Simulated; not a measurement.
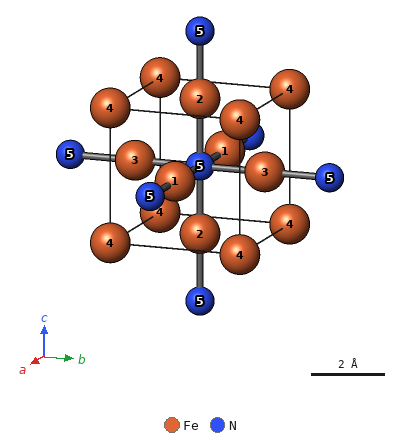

Fig. 1: The input geometry (ball-and-stick view of the cell of the calculation, seen slightly off an axis; bonded neighbours outside the cell are drawn too; atoms are numbered from 1 in the order of the input).

## Single-point calculation, with input and output: Fe₄N

- system: Fe₄N (Pm-3m, 5 atoms in the cell)
- method: DFT PBE, scalar-relativistic, plane waves, PAW, spin-polarised

The structure derives from a Materials Project entry. Figures and captions count atoms from 1; the log counts them from 0 in places.

Log
```
Engine: dft, x86_64-unknown-linux-gnu
Pseudopotentials: kind: paw
Pseudopotential: Fe, paw, valence charge 16, recommended cutoff 420 eV (normal), Fe.paw
Pseudopotential: N, paw, valence charge 5, recommended cutoff 420 eV (normal), N.paw
Functional definition: PBE
  parameter kappa = 0.804
  parameter beta = 0.06672455060314922
  exchange = pbe_x(kappa = kappa, mu = beta*pi^2/3)
  correlation = pbe_c(beta = beta)
Crystal: 5 atoms, lattice volume = 56.465 Å³
Basis set: ecut = 420 eV, 1141 PW (Γ), exchange–correlation on 54×54×54 points (8 copies of the dense FFT grid, shifted against one another)
Bands: 48, of which v1, the nominal top of the filled ones, is band 35 counted from 1 (34 counted from 0)
Symmetry: 48 space group operations
Space group: Pm-3m (ITA 221), of the structure as read, at distance tolerance 3.8e-5 Å
Magnetic group: BNS 221.92 (UNI 1594), of the structure as read, at distance tolerance 3.8e-5 Å
k-points: 84 of 1728
Non-local potential: Fe, projectors of the file, l = 0: 3, l = 1: 2, l = 2: 3, l = 3: 1
Non-local potential: N, projectors of the file, l = 0: 2, l = 1: 2, l = 2: 1
PAW form: soft (Blöchl's): semilocal exchange-correlation on the pseudo side does not see the compensation charge
PAW one-centre angular grid: Fe, 590 points (default); XC on 64 Gauss nodes
PAW one-centre angular grid: N, 110 points (default); XC on 64 Gauss nodes
Initial density: superposition of atomic densities (chi_scale 0.1, normalization cell, long waves kept (reshape's long-wave potential 0.02 eV rms))
Starting moments: Σ|m| = 10.56 μB on 4 of 5 sites
Initial wavefunctions: pseudopotential atomic-orbital guess
Functional: x = pbe(κ = 0.804, μ = 0.2195149727645171), c = pbe(β = 0.06672455060314922)
iter 1 solved again at ethr=2.28e-3 eV; its pass at ethr=3.10e-3 eV (dr2=1.58e0 eV) is discarded
SCF iter   1: F=—  HF=-18303.685131 eV  |F-HF|=—  |Δ(HF+E_count)|=         —  Δρ=6.17e-2 (↑3.70e-2 ↓6.17e-2)  dr2=1.58e0  dr2_m=8.92e-1  M=10.324 μB ∫|m|=10.519 μB  β_m=0.30  ethr=2.28e-3  ⟨swp⟩=1.2  Hψ=35356  notcnv=0
Mixer restart at iter 1: flushing history
preconditioner: auto → Kerker (q_TF=auto, 2.821 Å⁻¹)  [metal: Δε(μ)=0.003 eV  Ē_g=8.131 eV  σ=0.050 eV  W_gap=0.03  n_scr=18 (ndim 8)  ℏωp=30.1 eV  f_vac=0.000  D(μ)=4.43/eV (n_scr^D=56)]
spin=Collinear: Kerker preconditioning applied to the charge; magnetization (m = ρ↑ − ρ↓) channel mixes plain (no charge-response kernel on spin).
SCF iter   2: F=—  HF=-18304.081801 eV  |F-HF|=—  |Δ(HF+E_count)|=   3.97e-1  Δρ=3.41e-2 (↑3.41e-2 ↓3.33e-2)  dr2=2.57e-1  dr2_m=4.96e-1  M=10.327 μB ∫|m|=10.568 μB  β_m=0.50  ethr=2.28e-3  ⟨swp⟩=2.2  Hψ=10423  notcnv=0  defer=1
SCF iter   3: F=—  HF=-18305.665361 eV  |F-HF|=—  |Δ(HF+E_count)|=    1.58e0  Δρ=1.06e-2 (↑1.06e-2 ↓7.98e-3)  dr2=6.68e-2  dr2_m=2.98e-2  M=10.197 μB ∫|m|=10.542 μB  β_m=0.55  ethr=3.73e-4  ⟨swp⟩=3.0  Hψ=16329  notcnv=0  defer=360
SCF iter   4: F=—  HF=-18305.998806 eV  |F-HF|=—  |Δ(HF+E_count)|=   3.33e-1  Δρ=8.13e-3 (↑5.50e-3 ↓8.13e-3)  dr2=7.01e-2  dr2_m=7.50e-3  M=10.191 μB ∫|m|=10.584 μB  β_m=0.75  ethr=9.69e-5  ⟨swp⟩=2.3  Hψ=13310  notcnv=0  defer=639
SCF iter   5: F=—  HF=-18306.057700 eV  |F-HF|=—  |Δ(HF+E_count)|=   5.89e-2  Δρ=5.84e-3 (↑4.28e-3 ↓5.84e-3)  dr2=4.67e-2  dr2_m=2.69e-3  M=10.157 μB ∫|m|=10.571 μB  β_m=0.83  ethr=9.69e-5  ⟨swp⟩=2.1  Hψ=11586  notcnv=0  defer=646
SCF iter   6: F=—  HF=-18306.064477 eV  |F-HF|=—  |Δ(HF+E_count)|=   6.78e-3  Δρ=2.10e-3 (↑2.10e-3 ↓1.73e-3)  dr2=4.38e-3  dr2_m=1.63e-4  M=10.143 μB ∫|m|=10.564 μB  β_m=0.73  ethr=6.76e-5  ⟨swp⟩=2.4  Hψ=13698  notcnv=0  defer=645
SCF iter   7: F=—  HF=-18306.062912 eV  |F-HF|=—  |Δ(HF+E_count)|=   1.57e-3  Δρ=9.21e-4 (↑5.09e-4 ↓9.21e-4)  dr2=3.39e-4  dr2_m=1.47e-4  M=10.147 μB ∫|m|=10.570 μB  β_m=0.79  ethr=6.34e-6  ⟨swp⟩=2.0  Hψ=14087  notcnv=0  defer=648
SCF iter   8: F=—  HF=-18306.063122 eV  |F-HF|=—  |Δ(HF+E_count)|=   2.10e-4  Δρ=5.67e-4 (↑1.85e-4 ↓5.67e-4)  dr2=1.58e-4  dr2_m=4.25e-5  M=10.145 μB ∫|m|=10.571 μB  β_m=0.90  ethr=4.91e-7  ⟨swp⟩=2.2  Hψ=10126  notcnv=0  defer=648
SCF iter   9: F=—  HF=-18306.063174 eV  |F-HF|=—  |Δ(HF+E_count)|=   5.27e-5  Δρ=1.21e-4 (↑1.02e-4 ↓1.21e-4)  dr2=1.40e-5  dr2_m=4.34e-7  M=10.146 μB ∫|m|=10.573 μB  β_m=0.95  ethr=2.29e-7  ⟨swp⟩=2.0  Hψ=12992  notcnv=0  defer=648
SCF iter  10: F=—  HF=-18306.062984 eV  |F-HF|=—  |Δ(HF+E_count)|=   1.91e-4  Δρ=5.44e-5 (↑4.77e-5 ↓5.44e-5)  dr2=3.46e-6  dr2_m=3.73e-8  M=10.147 μB ∫|m|=10.573 μB  β_m=0.97  ethr=2.03e-8  ⟨swp⟩=2.0  Hψ=11288  notcnv=0  defer=648
SCF iter  11: F=—  HF=-18306.062983 eV  |F-HF|=—  |Δ(HF+E_count)|=   3.01e-7  Δρ=7.24e-6 (↑7.24e-6 ↓3.80e-6)  dr2=4.26e-8  dr2_m=3.95e-9  M=10.147 μB ∫|m|=10.573 μB  β_m=0.88  ethr=5.01e-9  ⟨swp⟩=2.0  Hψ=11887  notcnv=0  defer=648
SCF iter  12: F=-18306.062983 eV  HF=-18306.062983 eV  |F-HF|=2.72e-8  |Δ(HF+E_count)|=   9.19e-9  Δρ=4.71e-6 (↑3.03e-6 ↓4.71e-6)  dr2=3.01e-8  dr2_m=1.50e-9  M=10.147 μB ∫|m|=10.573 μB  ethr=6.17e-11  ⟨swp⟩=6.7  Hψ=31030  notcnv=0
SCF 1 converged in 12 iterations: F = -18306.062983 eV  dr2 = 3.01e-8
  greatest PAW one-centre occupation: 1.003 electrons in one spin orbital (limit 2), on the Fe atom at site 3 (counted from 0), in its partial waves of l = 1
```

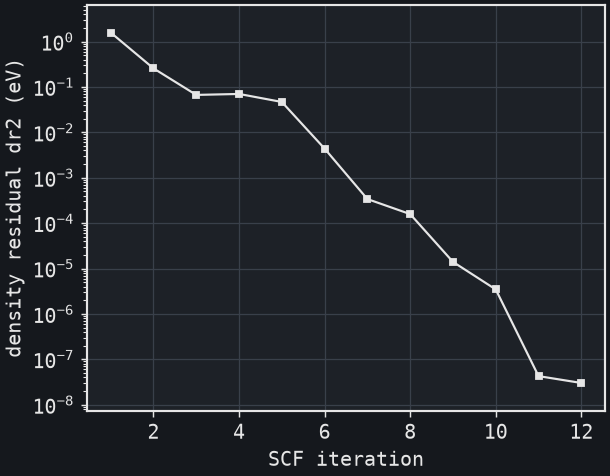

Fig. 2: Convergence of the self-consistent field: density residual dr2 against the SCF iteration. The residual falls almost steadily, with no more than small rises.

```
SCF converged after 12 iterations
Magnetization: 10.1465 μB (39.5733 up, 29.4267 down)
Absolute magnetization: 10.5732 μB (∫|ρ↑−ρ↓|, with the PAW one-centre terms)
Spin contamination: 0.1505 ħ² per cell (⟨S²⟩ above its minimum at these occupations)
Per-site moments (μB) at R_I (Å): [(2.2360272671131476, 0.791260358975625), (2.23602726711315, 0.791260358975625), (2.236027267113149, 0.791260358975625), (3.006313631007088, 1.1190111310315327), (0.04352682565883479, 0.791260358975625)]
Free energy (F): -18306.062983 eV
Harris-Foulkes:  -18306.062983 eV  (|F-HF|=2.72e-8)
Internal energy: -18306.058361 eV  (E = F + TS)
E sigma→0 (E₀):  -18306.060672 eV
Entropy (-TS):   -0.004622 eV (-0.924 meV/atom)
Fermi energy:    16.364417 eV
--- Per-component energies (eV) ---
  E_band       = -980.294794
  E_kinetic    = 1521.245491
  E_local      = -9190.480608  (includes V_loc(G=0)·N_el)
  E_nonlocal   = 929.706339
  E_hartree    = 3827.505707
  E_xc         = -526.978339
  E_vxc        = -677.453847  (∫ρ·V_xc dr)
  E_paw        = -5595.776946  (= ΣΔE_a)
  E_vpaw       = -1218.318180  (= ΣTr[D̂ρ^β])
  E_aug_tail   = 0.003676  (compensation charges beyond the density's cutoff)
  E_ewald      = -9271.283681
  E_smearing   = -0.004622  (= −TS)
  E_closure    = -0.000000  (closes the sum)
  Σ components = -18306.062983   (vs F -18306.062983, Δ=0.00e0)
--- Forces (eV/Å), atoms counted from 1 ---
  atom   1  Fe     0.00000000    -0.00000000    -0.00000000
  atom   2  Fe    -0.00000000     0.00000000    -0.00000000
  atom   3  Fe     0.00000000    -0.00000000     0.00000000
  atom   4  Fe     0.00000000     0.00000000     0.00000000
  atom   5  N      0.00000000     0.00000000     0.00000000
  max |Σ_I F_I| component: 1.10e-28 eV/Å
--- Stress (GPa, compression-positive) ---
       -6.966598       0.000000       0.000000
       -0.000000      -6.966598       0.000000
        0.000000       0.000000      -6.966598
  P = ⅓ Tr σ = -6.9666 GPa (-69.666 kbar)
--- Band table (eV; the first three rows and the last of 168) ---
  k-point 0 ↑: bands = ["-72.3717", "-72.1637", "-72.1348", "-72.1348", "-38.4316", "-38.4316", "-38.4316", "-38.3677", "-38.3677", "-38.3677", "-38.1117", "-38.1117", "-38.1117", "-38.1014", "-38.1014", "-38.1014", "-0.9783", "9.5084", "11.4063", "11.4063", "11.4063", "11.7447", "11.7447", "11.9315", "11.9315", "11.9315", "13.5528", "13.5528", "13.5528", "14.4033", "14.4033", "14.9723", "14.9723", "15.2575", "15.2575", "15.2575", "15.3325", "15.4441", "15.4441", "15.4441", "18.1539", "20.7995", "20.7995", "20.7995", "23.3047", "23.3047", "28.2453", "28.2453"]
  k-point 1 ↑: bands = ["-72.3716", "-72.1633", "-72.1353", "-72.1348", "-38.4307", "-38.4307", "-38.4303", "-38.3677", "-38.3677", "-38.3674", "-38.1120", "-38.1120", "-38.1117", "-38.1034", "-38.1020", "-38.1020", "-0.9468", "9.5398", "11.1680", "11.2681", "11.2681", "11.7831", "11.7988", "11.9551", "12.0727", "12.0727", "13.5245", "13.5811", "13.5811", "14.4136", "14.4469", "14.9573", "14.9957", "15.2576", "15.2668", "15.2668", "15.3060", "15.3782", "15.3782", "15.4441", "18.2115", "20.4212", "20.8979", "20.8979", "23.3271", "23.7566", "27.9325", "28.0426"]
  k-point 2 ↑: bands = ["-72.3714", "-72.1621", "-72.1366", "-72.1348", "-38.4280", "-38.4280", "-38.4266", "-38.3680", "-38.3680", "-38.3667", "-38.1128", "-38.1128", "-38.1120", "-38.1087", "-38.1036", "-38.1036", "-0.8592", "9.5677", "10.7412", "11.0300", "11.0300", "11.8837", "11.8926", "12.0241", "12.3203", "12.3203", "13.4426", "13.6581", "13.6581", "14.4434", "14.4624", "14.9121", "15.0178", "15.1989", "15.1989", "15.2310", "15.2577", "15.2966", "15.2966", "15.4440", "18.3692", "19.7594", "21.1663", "21.1663", "23.3968", "24.6714", "27.2048", "27.5454"]
  k-point 83 ↓: bands = ["-69.3311", "-69.3311", "-69.3311", "-68.9109", "-35.9313", "-35.6998", "-35.6998", "-35.3822", "-35.3822", "-35.3822", "-35.2360", "-35.2360", "-35.2360", "-35.0077", "-35.0077", "-35.0077", "0.7648", "8.7514", "8.7514", "8.7514", "13.0739", "14.4015", "14.4015", "14.4015", "15.7187", "15.7187", "15.7187", "15.9655", "15.9655", "15.9655", "16.2460", "16.2460", "17.6771", "17.6771", "17.6771", "17.9304", "17.9304", "17.9304", "18.1718", "18.1718", "19.8781", "19.8781", "19.8781", "22.3680", "26.1573", "26.1573", "26.1573", "26.3499"]
--- Löwdin populations: 5 sites ---
  site symbol       q [e]    m [muB]
     0     Fe     15.5841     2.4183
     1     Fe     15.5841     2.4183
     2     Fe     15.5841     2.4183
     3     Fe     15.6218     3.0227
     4      N      5.7671     0.1027
  spilling = 0.012444 (of n_electrons = 69.000000)
```

File populations.tsv
```
# site	symbol	l	j	q_up	q_dn
# orbitals = lowdin
# n_electrons = 69.000000
# spilling = 0.012444
0	Fe	0_3S	-	0.992865	0.993339
0	Fe	0_4S	-	0.371582	0.383737
0	Fe	1_3P	-	2.998456	2.998055
0	Fe	2_3D	-	4.638309	2.207794
1	Fe	0_3S	-	0.992865	0.993339
1	Fe	0_4S	-	0.371582	0.383737
1	Fe	1_3P	-	2.998456	2.998055
1	Fe	2_3D	-	4.638309	2.207794
2	Fe	0_3S	-	0.992865	0.993339
2	Fe	0_4S	-	0.371582	0.383737
2	Fe	1_3P	-	2.998456	2.998055
2	Fe	2_3D	-	4.638309	2.207794
3	Fe	0_3S	-	0.995135	0.995488
3	Fe	0_4S	-	0.426483	0.481116
3	Fe	1_3P	-	2.998618	2.998273
3	Fe	2_3D	-	4.902015	1.824694
4	N	0_2S	-	0.780456	0.773662
4	N	1_2P	-	2.154434	2.058565
```

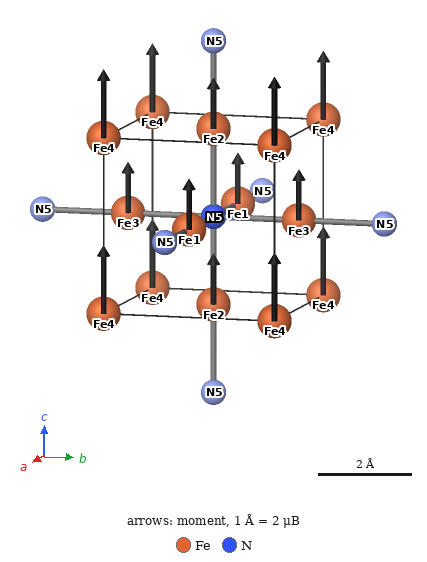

Fig. 3: Magnetic moments of the sites as black arrows (ball-and-stick view of the cell of the calculation, seen slightly off an axis; neighbours outside the cell are drawn fainter; atoms are numbered from 1 in the order of the input); small moments hardly show. The run is collinear, so the axis drawn is arbitrary. Site moments: Fe4 (3.01 μB); Fe1, Fe2, Fe3 (2.24 μB). They are counted near the atoms and needn't add up to the moment of the cell.

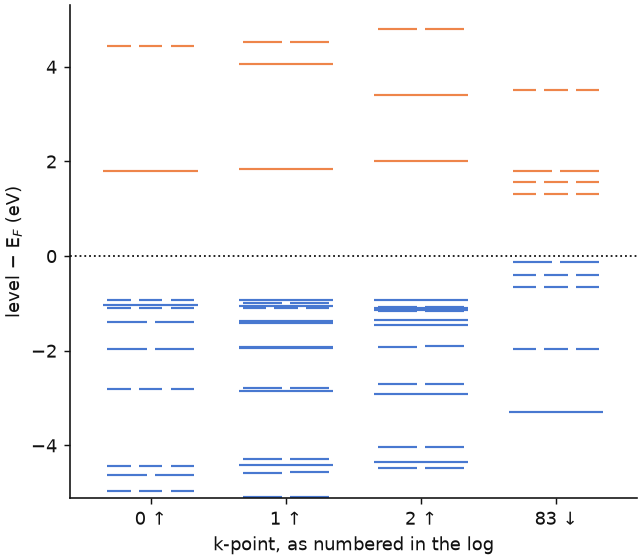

Fig. 4: Kohn–Sham levels near the Fermi level (dotted) at the few k-points that the log prints; levels within 0.02 eV of each other stand side by side. The system is metallic on the full mesh.

The run was set up as follows.

The input
```yaml
crystal:
  lattice:
    - [3.8364138617, 0.0, 0.0]
    - [0.0, 3.8364138617, 0.0]
    - [0.0, 0.0, 3.8364138617]
  atoms:
    - { symbol: Fe, position: [0.0, 0.5, 0.5], spin: 2.42 }
    - { symbol: Fe, position: [0.5, 0.5, 0.0], spin: 2.42 }
    - { symbol: Fe, position: [0.5, 0.0, 0.5], spin: 2.42 }
    - { symbol: Fe, position: [0.0, 0.0, 0.0], spin: 3.3 }
    - { symbol: "N", position: [0.5, 0.5, 0.5] }
basis:
  ecutwfc: 420
  ecutrho_ratio: 4
kpoints:
  mp_grid: { grid: [12, 12, 12] }
hamiltonian:
  xc: pbe
scf:
  occupations: { method: gaussian, width: 0.05 }
output:
  forces: true
  stress: true
  eigenvalues: true
  populations: true
magnetization:
  spin_polarized: true
```

Command:
```bash
dft run input.yaml --threads 2 --pin off --max-ram 5120MiB --backend cpu --events-out ev --progress --plain --runs-dir out
```

Key numbers

| quantity | value |
| --- | --- |
| outcome | converged |
| space group (tolerance 0.01 Å) | Pm-3m (221) |
| electrons treated | 69 |
| free energy | −18306.0630 eV |
| Fermi energy | 16.364 eV |
| gap on the k-point mesh | none (metallic) |
| net moment of the cell | 10.15 μB |
| integrated absolute moment | 10.57 μB |
| pressure | −6.97 GPa |
| largest force (length of the vector) | under 0.001 eV/Å |
| hardware | 2 threads of Intel Xeon @ 2.70GHz, 189 GiB of memory available, shared host |
| wall time | 29 s (CPU time 51 s) |
| peak memory | 0.68 GiB |

Remarks

The cell is under a tension of 7.0 GPa at this level, so it is not at its equilibrium volume.
